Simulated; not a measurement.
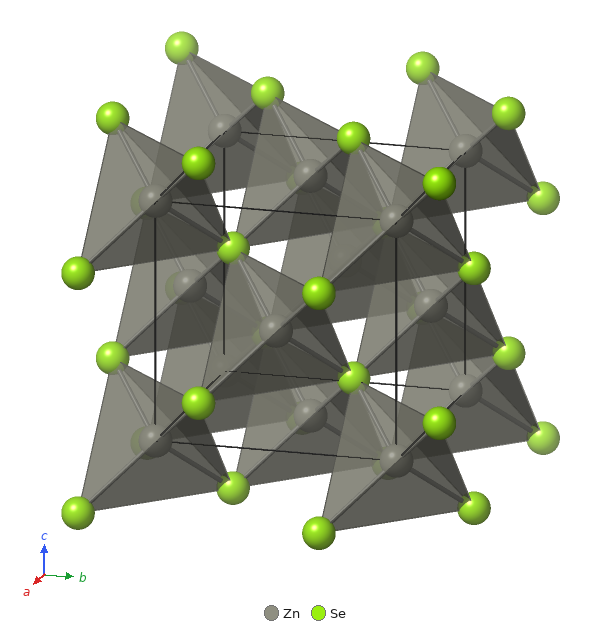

The image is a polyhedral drawing of a crystal, viewed from a general direction. Thin lines show the conventional unit cell, with boundary atoms drawn in all their periodic places. A few atoms beyond the faces are included.

ZnSe, space group F-43m (No. 216), a = 5.14 Å, b = 5.14 Å, c = 5.14 Å, α = 90.00°, β = 90.00°, γ = 90.00°.

Computational set-up: DFT LDA, scalar-relativistic, plane waves, PAW, E_cut = 420 eV, k-points about 0.21 Å⁻¹ apart, no spin polarisation.

What is the band gap, if any?

A semiconductor at this level, with a gap of 2.02 eV on the k-mesh (the true edges may lie between mesh points, so the gap can be somewhat smaller).

The structure was taken from a structure as deposited in the Crystallography Open Database. It was relaxed with DFT LDA, scalar-relativistic, plane waves, PAW under a constraint or pressure on the cell, so some stress remains.

At this level of theory the cell isn't at rest (compressed, at 30 GPa), so its distances can differ from those at equilibrium, the more so the softer the solid.

Run time: the LDA cell relaxation behind this (2 atoms in its input) took 5.6 s of wall time on one thread of Arm Neoverse V2, with a peak memory of 0.32 GiB. The command was `dft run input.yaml --threads 1 --pin off --max-ram 3072MiB --backend cpu --events-out ev --progress --plain --runs-dir out`. The host was shared with other jobs. The program was a development build.
